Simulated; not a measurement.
# Atoms in TiH

TiH in the tetragonal space group P4₂/mmc; a = 2.916 Å and c = 4.553 Å. The picture shows the structure after relaxing cell and atoms with PBEsol.

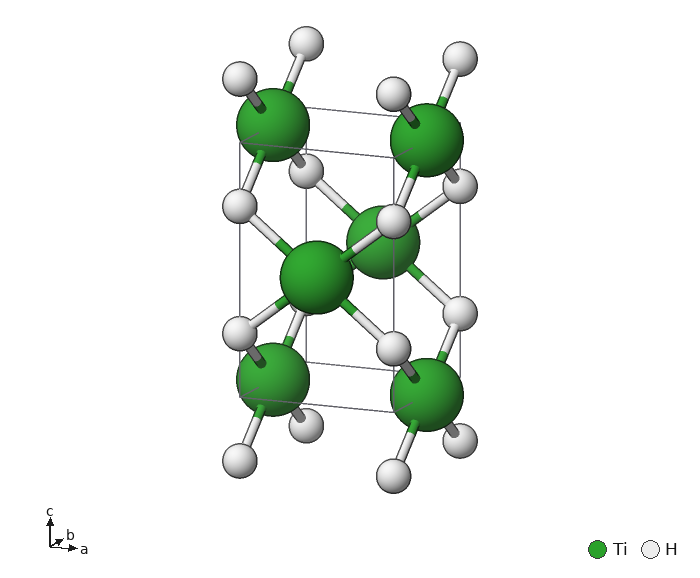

The frame is the conventional cell. Atoms beyond the cell are drawn where they complete the neighbours of those inside.

Around each Ti lie four H, 1.85 Å away. Each H is bound to four Ti. Taken together, the bonds run through the whole crystal in three dimensions.

The conventional cell holds 2 formula units in 38.7 Å³, which makes a density of 4.19 g/cm³. The run says nothing on whether this crystal structure is the stable one.

Cost of the run (cell relaxation, PBEsol, TiH, 4 atoms, k-mesh 13×13×9, cutoff 420 eV): 6.9 s of wall time on 4 threads of Arm Neoverse V1, shared host.
